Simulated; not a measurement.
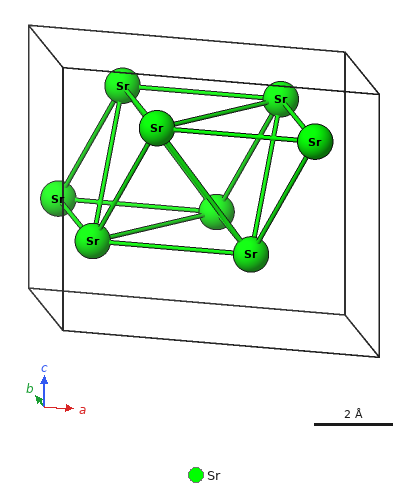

*The starting structure (ball-and-stick view of the cell of the calculation, repeated 1 × 2 × 1, seen slightly off an axis). An atom can appear more than once, as a periodic image.*

Near neighbours in the periodic cell (some may lie outside the picture): Sr has 12 Sr at 4.31 Å.

**Sr: molecular dynamics (part 1 of 2)**

Sr (4 atoms in the cell), computed with DFT, PBE, PAW with the program's default frozen-core files, scalar-relativistic, no spin polarisation.

The structure derives from an entry of the Crystallography Open Database. It belongs to a series of runs on one base structure; here: 20 steps of 2.0 fs from 800 K.

Input
```yaml
crystal:
  lattice:
    - [8.62, 0.0, 0.0]
    - [-2.155, 3.7325694903, 0.0]
    - [0.0, 0.0, 7.05]
  atoms:
    - { symbol: Sr, position: [0.1666666666, 0.6666666667, 0.25] }
    - { symbol: Sr, position: [0.6666666666, 0.6666666667, 0.25] }
    - { symbol: Sr, position: [0.3333333334, 0.3333333333, 0.75] }
    - { symbol: Sr, position: [0.8333333334, 0.3333333333, 0.75] }
kpoints:
  mp_grid: { grid: [3, 5, 3] }
scf:
  occupations: { method: fermi_dirac, width: 0.08 }
hamiltonian:
  xc: pbe
  pseudopotentials: { kind: paw }
output:
  forces: true
  stress: true
md:
  timestep: 2.0
  n_steps: 20
  ensemble: nve
  temperature: 800
  initial_velocities: maxwell_boltzmann
  seed: 942660
```

Run on 2 threads of AMD EPYC (Zen 3), 32 GiB of memory available, shared host.

Run as:
```bash
dft run input.yaml --threads 2 --pin off --max-ram 4096MiB --backend cpu --events-out ev --progress --plain --runs-dir out
```

Output
```
Warning: md: disabling space-group detection — thermal motion breaks the input geometry's symmetry, so no spatial operation reduces the k-mesh or symmetrises the density; time reversal is kept, so that k and −k are solved as one point where they differ and the mesh holds both, and exact exchange and, on two spinor components, a DFT+U term hold to it where the run has them: on two components no moment then forms, and a state that bears one, which a typed moment (crystal.atoms[].spin; refused beside efield: under a hybrid functional) reaches, can lie lower, under hf by electronvolts; crystal.symmetry.detect: false (a key that needs symmetry detection or time reversal refuses this as the deck is read) with time_reversal: false beside it drops time reversal too
Warning: output.stress: scf.convergence.dr2_threshold = 4e-9 eV (the default of an md: trajectory) is looser than the 4e-10 eV advised for a printed stress (1e-10 eV for each atom of the cell: 4). What an SCF threshold leaves in a stress goes as its square root, and in the free energy as the threshold itself, and one threshold admits the most on a small cell: of the crystals measured, under no hybrid functional and no lock of the moments, on runs that ended without the residual-converged pass, on stresses that held no estimate of that error, the worst erred by over 100 MPa in a component at 1e-7 eV an atom and by under 5 at 1e-10. Set scf.convergence.dr2_threshold to 4e-10 eV or tighter. The threshold is an SCF's pass mark: one that does not reach it within its budget of iterations ends unconverged, or closes short of it on a stop that the run arms, and scf.convergence.dr2_threshold's page says what that costs each kind of run
Engine: dft, x86_64-unknown-linux-gnu
Pseudopotentials: kind: paw
Pseudopotential: Sr, paw, valence charge 10, recommended cutoff 420 eV (normal), Sr.paw
Functional definition: PBE
  parameter kappa = 0.804
  parameter beta = 0.06672455060314922
  exchange = pbe_x(kappa = kappa, mu = beta*pi^2/3)
  correlation = pbe_c(beta = beta)
Crystal: 4 atoms, lattice volume = 226.832 Å³
Basis set: ecut = 420 eV, 4437 PW (Γ), exchange–correlation on 120×60×96 points (8 copies of the dense FFT grid, shifted against one another)
Bands: 24, of which v1, the nominal top of the filled ones, is band 20 counted from 1 (19 counted from 0)
Symmetry: 1 space group operations
k-points: 23 of 45 (time reversal used)
Non-local potential: Sr, projectors of the file, l = 0: 3, l = 1: 2, l = 2: 2
PAW form: soft (Blöchl's): semilocal exchange-correlation on the pseudo side does not see the compensation charge
PAW one-centre angular grid: Sr, 110 points (default); XC on 64 Gauss nodes
Initial density: superposition of atomic densities (neutral atoms: chi_scale 0, normalization atom), corrected by the library's trained network
Initial wavefunctions: pseudopotential atomic-orbital guess
Functional: x = pbe(κ = 0.804, μ = 0.2195149727645171), c = pbe(β = 0.06672455060314922)
SCF iter   1: F=—  HF=-14176.905990 eV  |F-HF|=—  |Δ(HF+E_count)|=         —  Δρ=1.45e-3  dr2=1.18e-2  ethr=1.77e-3  ⟨swp⟩=10.1  Hψ=6664  notcnv=0
automatic band count: the SCF goes on with 28 bands, as 24 were too few: the levels above may hold too much charge
preconditioner: auto → Kerker (q_TF=auto, 2.043 Å⁻¹)  [metal: Δε(μ)=0.017 eV  Ē_g=2.296 eV  σ=0.080 eV  W_gap=0.05  n_scr=38 (ndim 8)  ℏωp=7.0 eV  f_vac=0.000  D(μ)=6.64/eV (n_scr^D=42)]
SCF iter   2: F=—  HF=-14176.906730 eV  |F-HF|=—  |Δ(HF+E_count)|=   7.40e-4  Δρ=1.03e-3  dr2=6.60e-3  ethr=2.95e-5  ⟨swp⟩=2.2  Hψ=1048  notcnv=0
SCF iter   3: F=—  HF=-14176.905883 eV  |F-HF|=—  |Δ(HF+E_count)|=   8.47e-4  Δρ=3.16e-4  dr2=6.06e-4  ethr=1.65e-5  ⟨swp⟩=1.0  Hψ=644  notcnv=0
SCF iter   4: F=—  HF=-14176.905787 eV  |F-HF|=—  |Δ(HF+E_count)|=   9.64e-5  Δρ=1.01e-4  dr2=1.16e-5  ethr=1.52e-6  ⟨swp⟩=1.8  Hψ=757  notcnv=0
SCF iter   5: F=—  HF=-14176.905772 eV  |F-HF|=—  |Δ(HF+E_count)|=   1.42e-5  Δρ=1.15e-5  dr2=5.75e-7  ethr=2.89e-8  ⟨swp⟩=2.8  Hψ=1296  notcnv=0
SCF iter   6: F=—  HF=-14176.905662 eV  |F-HF|=—  |Δ(HF+E_count)|=   1.11e-4  Δρ=5.28e-6  dr2=7.56e-8  ethr=1.44e-9  ⟨swp⟩=2.4  Hψ=1079  notcnv=0
SCF iter   7: F=-14176.905662 eV  HF=-14176.905662 eV  |F-HF|=4.07e-10  |Δ(HF+E_count)|=   1.11e-8  Δρ=1.05e-6  dr2=2.29e-9  ethr=1.00e-11  ⟨swp⟩=4.0  Hψ=3004  notcnv=0
SCF 1 converged in 7 iterations: F = -14176.905662 eV  dr2 = 2.29e-9
  greatest PAW one-centre occupation: 0.988 electrons in one spin orbital (limit 2), on the Sr atom at site 0 (counted from 0), in its partial waves of l = 0
md step     0: t =     0.00 fs  T =   800.0 K  F+E_penalty+E_count = -14176.90566162 eV  E_kin = 0.310224 eV  conserved = -14176.59543762 eV  P_inst = -0.0826 GPa  (7 SCF iters)
Bands: 28, of which v1, the nominal top of the filled ones, is band 20 counted from 1 (19 counted from 0)
Initial density: handed on by an earlier stage of this run
Initial wavefunctions: those handed on with the density
iter 1 solved again at ethr=2.42e-6 eV; its pass at ethr=3.10e-3 eV (dr2=9.67e-4 eV) is discarded
SCF iter   1: F=—  HF=-14176.905683 eV  |F-HF|=—  |Δ(HF+E_count)|=         —  Δρ=2.34e-4  dr2=1.09e-3  ethr=2.42e-6  ⟨swp⟩=3.1  Hψ=4802  notcnv=0
preconditioner: auto → Kerker (q_TF=auto, 2.043 Å⁻¹)  [metal: Δε(μ)=0.018 eV  Ē_g=2.290 eV  σ=0.080 eV  W_gap=0.06  n_scr=38 (ndim 8)  ℏωp=7.0 eV  f_vac=0.000  D(μ)=6.70/eV (n_scr^D=46)]
SCF iter   2: F=—  HF=-14176.905576 eV  |F-HF|=—  |Δ(HF+E_count)|=   1.07e-4  Δρ=1.35e-4  dr2=3.75e-4  ethr=2.42e-6  ⟨swp⟩=1.0  Hψ=644  notcnv=0
SCF iter   3: F=—  HF=-14176.905520 eV  |F-HF|=—  |Δ(HF+E_count)|=   5.58e-5  Δρ=1.26e-5  dr2=1.53e-6  ethr=9.36e-7  ⟨swp⟩=1.7  Hψ=675  notcnv=0
SCF iter   4: F=—  HF=-14176.905403 eV  |F-HF|=—  |Δ(HF+E_count)|=   1.17e-4  Δρ=4.67e-6  dr2=9.73e-8  ethr=3.83e-9  ⟨swp⟩=3.0  Hψ=1142  notcnv=0
SCF iter   5: F=—  HF=-14176.905403 eV  |F-HF|=—  |Δ(HF+E_count)|=   2.17e-9  Δρ=1.49e-6  dr2=9.42e-9  ethr=2.43e-10  ⟨swp⟩=2.3  Hψ=1063  notcnv=0
SCF iter   6: F=-14176.905403 eV  HF=-14176.905403 eV  |F-HF|=2.42e-10  |Δ(HF+E_count)|=  4.84e-10  Δρ=4.05e-7  dr2=1.01e-9  ethr=1.00e-11  ⟨swp⟩=5.0  Hψ=2287  notcnv=0
SCF 2 converged in 6 iterations: F = -14176.905403 eV  dr2 = 1.01e-9
  greatest PAW one-centre occupation: 0.988 electrons in one spin orbital (limit 2), on the Sr atom at site 1 (counted from 0), in its partial waves of l = 0
md step     1: t =     2.00 fs  T =   799.3 K  F+E_penalty+E_count = -14176.90540320 eV  E_kin = 0.309965 eV  conserved = -14176.59543790 eV  P_inst = -0.0823 GPa  (6 SCF iters)
[... from here on the SCF iterations and repeated set-up lines of each step are left out, up to the last step ...]
SCF 3 converged in 6 iterations: F = -14176.904657 eV  dr2 = 9.38e-10
md step     2: t =     4.00 fs  T =   797.4 K  F+E_penalty+E_count = -14176.90465722 eV  E_kin = 0.309219 eV  conserved = -14176.59543815 eV  P_inst = -0.0816 GPa  (6 SCF iters)
SCF 4 converged in 6 iterations: F = -14176.903423 eV  dr2 = 2.32e-9
md step     3: t =     6.00 fs  T =   794.2 K  F+E_penalty+E_count = -14176.90342281 eV  E_kin = 0.307985 eV  conserved = -14176.59543826 eV  P_inst = -0.0804 GPa  (6 SCF iters)
SCF 5 converged in 6 iterations: F = -14176.901701 eV  dr2 = 2.09e-9
md step     4: t =     8.00 fs  T =   789.8 K  F+E_penalty+E_count = -14176.90170082 eV  E_kin = 0.306263 eV  conserved = -14176.59543820 eV  P_inst = -0.0788 GPa  (6 SCF iters)
SCF 6 converged in 2 iterations: F = -14176.899494 eV  dr2 = 1.33e-9
md step     5: t =    10.00 fs  T =   784.1 K  F+E_penalty+E_count = -14176.89949384 eV  E_kin = 0.304056 eV  conserved = -14176.59543802 eV  P_inst = -0.0767 GPa  (2 SCF iters)
SCF 7 converged in 3 iterations: F = -14176.896806 eV  dr2 = 4.42e-10
md step     6: t =    12.00 fs  T =   777.2 K  F+E_penalty+E_count = -14176.89680624 eV  E_kin = 0.301369 eV  conserved = -14176.59543772 eV  P_inst = -0.0742 GPa  (3 SCF iters)
SCF 8 converged in 2 iterations: F = -14176.893644 eV  dr2 = 1.23e-9
md step     7: t =    14.00 fs  T =   769.0 K  F+E_penalty+E_count = -14176.89364424 eV  E_kin = 0.298207 eV  conserved = -14176.59543729 eV  P_inst = -0.0712 GPa  (2 SCF iters)
SCF 9 converged in 2 iterations: F = -14176.890016 eV  dr2 = 1.99e-9
md step     8: t =    16.00 fs  T =   759.7 K  F+E_penalty+E_count = -14176.89001590 eV  E_kin = 0.294579 eV  conserved = -14176.59543673 eV  P_inst = -0.0678 GPa  (2 SCF iters)
SCF 10 converged in 2 iterations: F = -14176.885931 eV  dr2 = 3.74e-9
md step     9: t =    18.00 fs  T =   749.1 K  F+E_penalty+E_count = -14176.88593118 eV  E_kin = 0.290495 eV  conserved = -14176.59543612 eV  P_inst = -0.0641 GPa  (2 SCF iters)
SCF 11 converged in 6 iterations: F = -14176.881402 eV  dr2 = 1.29e-9
md step    10: t =    20.00 fs  T =   737.4 K  F+E_penalty+E_count = -14176.88140197 eV  E_kin = 0.285967 eV  conserved = -14176.59543546 eV  P_inst = -0.0599 GPa  (6 SCF iters)
SCF 12 converged in 3 iterations: F = -14176.876442 eV  dr2 = 4.68e-10
md step    11: t =    22.00 fs  T =   724.7 K  F+E_penalty+E_count = -14176.87644208 eV  E_kin = 0.281007 eV  conserved = -14176.59543464 eV  P_inst = -0.0553 GPa  (3 SCF iters)
SCF 13 converged in 2 iterations: F = -14176.871067 eV  dr2 = 1.94e-9
md step    12: t =    24.00 fs  T =   710.8 K  F+E_penalty+E_count = -14176.87106729 eV  E_kin = 0.275634 eV  conserved = -14176.59543363 eV  P_inst = -0.0504 GPa  (2 SCF iters)
SCF 14 converged in 3 iterations: F = -14176.865295 eV  dr2 = 4.93e-10
md step    13: t =    26.00 fs  T =   695.9 K  F+E_penalty+E_count = -14176.86529532 eV  E_kin = 0.269863 eV  conserved = -14176.59543251 eV  P_inst = -0.0452 GPa  (3 SCF iters)
SCF 15 converged in 2 iterations: F = -14176.859146 eV  dr2 = 1.32e-9
md step    14: t =    28.00 fs  T =   680.1 K  F+E_penalty+E_count = -14176.85914581 eV  E_kin = 0.263715 eV  conserved = -14176.59543127 eV  P_inst = -0.0397 GPa  (2 SCF iters)
SCF 16 converged in 2 iterations: F = -14176.852640 eV  dr2 = 2.39e-9
md step    15: t =    30.00 fs  T =   663.3 K  F+E_penalty+E_count = -14176.85264036 eV  E_kin = 0.257211 eV  conserved = -14176.59542983 eV  P_inst = -0.0339 GPa  (2 SCF iters)
SCF 17 converged in 2 iterations: F = -14176.845802 eV  dr2 = 2.78e-9
md step    16: t =    32.00 fs  T =   645.7 K  F+E_penalty+E_count = -14176.84580243 eV  E_kin = 0.250374 eV  conserved = -14176.59542834 eV  P_inst = -0.0278 GPa  (2 SCF iters)
SCF 18 converged in 2 iterations: F = -14176.838657 eV  dr2 = 1.55e-9
md step    17: t =    34.00 fs  T =   627.2 K  F+E_penalty+E_count = -14176.83865733 eV  E_kin = 0.243231 eV  conserved = -14176.59542679 eV  P_inst = -0.0216 GPa  (2 SCF iters)
SCF 19 converged in 2 iterations: F = -14176.831232 eV  dr2 = 9.71e-10
md step    18: t =    36.00 fs  T =   608.1 K  F+E_penalty+E_count = -14176.83123217 eV  E_kin = 0.235807 eV  conserved = -14176.59542511 eV  P_inst = -0.0151 GPa  (2 SCF iters)
SCF 20 converged in 2 iterations: F = -14176.823556 eV  dr2 = 1.42e-9
md step    19: t =    38.00 fs  T =   588.3 K  F+E_penalty+E_count = -14176.82355576 eV  E_kin = 0.228132 eV  conserved = -14176.59542331 eV  P_inst = -0.0085 GPa  (2 SCF iters)
iter 1 solved again at ethr=1.67e-6 eV; its pass at ethr=3.10e-3 eV (dr2=6.67e-4 eV) is discarded
SCF iter   1: F=—  HF=-14176.815872 eV  |F-HF|=—  |Δ(HF+E_count)|=         —  Δρ=2.00e-4  dr2=7.52e-4  ethr=1.67e-6  ⟨swp⟩=3.3  Hψ=4619  notcnv=0
preconditioner: auto → Kerker (q_TF=auto, 2.043 Å⁻¹)  [metal: Δε(μ)=0.018 eV  Ē_g=2.297 eV  σ=0.080 eV  W_gap=0.06  n_scr=38 (ndim 8)  ℏωp=7.0 eV  f_vac=0.000  D(μ)=6.41/eV (n_scr^D=42)]
SCF iter   2: F=—  HF=-14176.815796 eV  |F-HF|=—  |Δ(HF+E_count)|=   7.62e-5  Δρ=1.13e-4  dr2=2.51e-4  ethr=1.67e-6  ⟨swp⟩=1.0  Hψ=644  notcnv=0
SCF iter   3: F=—  HF=-14176.815758 eV  |F-HF|=—  |Δ(HF+E_count)|=   3.84e-5  Δρ=1.10e-5  dr2=1.13e-6  ethr=6.26e-7  ⟨swp⟩=1.7  Hψ=680  notcnv=0
SCF iter   4: F=—  HF=-14176.815659 eV  |F-HF|=—  |Δ(HF+E_count)|=   9.94e-5  Δρ=3.92e-6  dr2=7.21e-8  ethr=2.82e-9  ⟨swp⟩=3.0  Hψ=1112  notcnv=0
SCF iter   5: F=—  HF=-14176.815659 eV  |F-HF|=—  |Δ(HF+E_count)|=  2.82e-10  Δρ=1.17e-6  dr2=6.45e-9  ethr=1.80e-10  ⟨swp⟩=2.3  Hψ=1068  notcnv=0
SCF iter   6: F=-14176.815659 eV  HF=-14176.815659 eV  |F-HF|=1.47e-10  |Δ(HF+E_count)|=  2.42e-10  Δρ=3.07e-7  dr2=5.81e-10  ethr=1.00e-11  ⟨swp⟩=4.9  Hψ=2220  notcnv=0
SCF 21 converged in 6 iterations: F = -14176.815659 eV  dr2 = 5.81e-10
md step    20: t =    40.00 fs  T =   567.9 K  F+E_penalty+E_count = -14176.81565852 eV  E_kin = 0.220237 eV  conserved = -14176.59542143 eV  P_inst = -0.0018 GPa  (6 SCF iters)
```

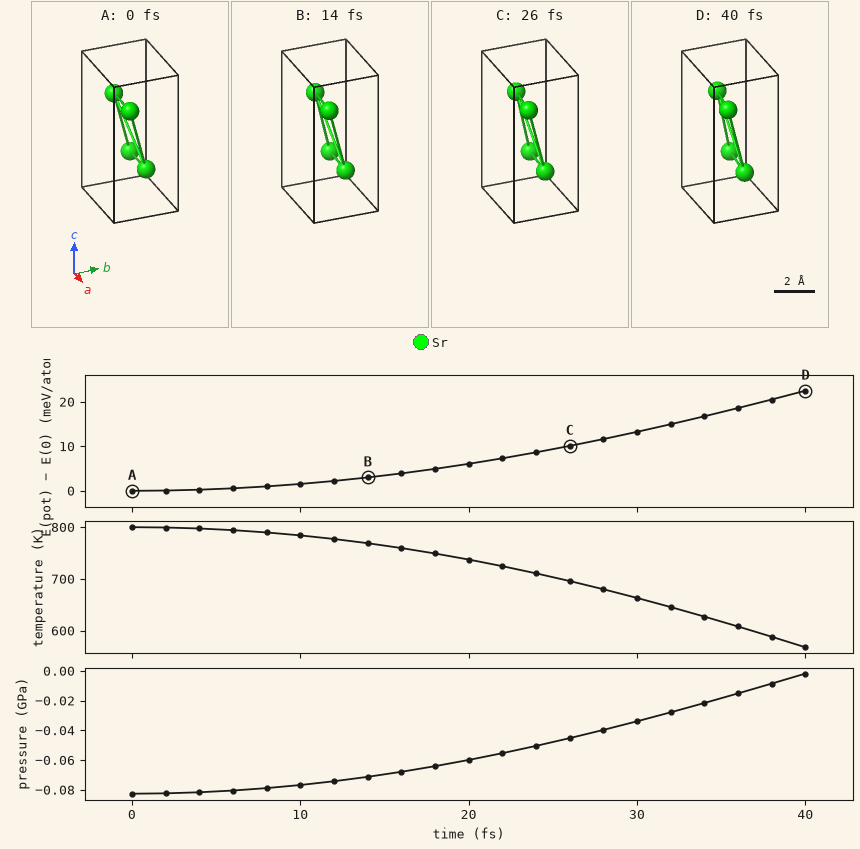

*Frames of the molecular dynamics (ball-and-stick, simulation cell, seen slightly off an axis) above the curves, on which the letters mark them.*

The trajectory kept here has 21 frames over 40 fs. The temperature starts at 800 K, ranges from 568 to 800 K and averages 659 K over the second half. The potential energy ends 22.5 meV/atom above its first value. The conserved quantity stays within 0.0043 meV/atom. With the common drift removed, the root-mean-square displacement is 0.16 Å.

```
SCF converged after 6 iterations
Free energy (F): -14176.815659 eV
Harris-Foulkes:  -14176.815659 eV  (|F-HF|=1.47e-10)
Internal energy: -14176.680580 eV  (E = F + TS)
E sigma→0 (E₀):  -14176.748119 eV
Entropy (-TS):   -0.135079 eV (-33.770 meV/atom)
Fermi energy:    4.859613 eV
--- Per-component energies (eV) ---
  E_band       = -554.829663
  E_kinetic    = 965.303613
  E_local      = -3134.044516  (includes V_loc(G=0)·N_el)
  E_nonlocal   = 811.367579
  E_hartree    = 800.972457
  E_xc         = -684.586751
  E_vxc        = -636.554642  (∫ρ·V_xc dr)
  E_paw        = -10778.855325  (= ΣΔE_a)
  E_vpaw       = -162.846649  (= ΣTr[D̂ρ^β])
  E_aug_tail   = -0.000005  (compensation charges beyond the density's cutoff)
  E_ewald      = -2156.837632
  E_smearing   = -0.135079  (= −TS)
  E_closure    = -0.000000  (closes the sum)
  Σ components = -14176.815659   (vs F -14176.815659, Δ=0.00e0)
--- Forces (eV/Å), atoms counted from 1 ---
  atom   1  Sr    -0.03627715     0.02033940     0.11625786
  atom   2  Sr     0.00683150     0.03658820     0.34847465
  atom   3  Sr    -0.20261251    -0.24577466    -0.23021549
  atom   4  Sr     0.23205803     0.18884678    -0.23451750
  max |Σ_I F_I| component: 4.73e-7 eV/Å
--- Stress (GPa, compression-positive) ---
       -0.033674      -0.103744      -0.001445
       -0.103744      -0.289569       0.003383
       -0.001445       0.003383      -0.096981
  P = ⅓ Tr σ = -0.1401 GPa (-1.401 kbar)
--- MD trajectory: 20 steps, t = 0.0 → 40.0 fs ---
  final state: T = 567.9 K   F+E_penalty+E_count = -14176.81565852 eV   E_kin = 0.220237 eV
  conserved energy: peak-to-peak 1.683e-5 eV (4.207e-6 eV/atom) over 40.0 fs
```

Timing: the run behind this (4 atoms in its input) took 60 s on 2 threads of AMD EPYC 7R43 (Zen 3). The machine was shared, and the program was a development build.
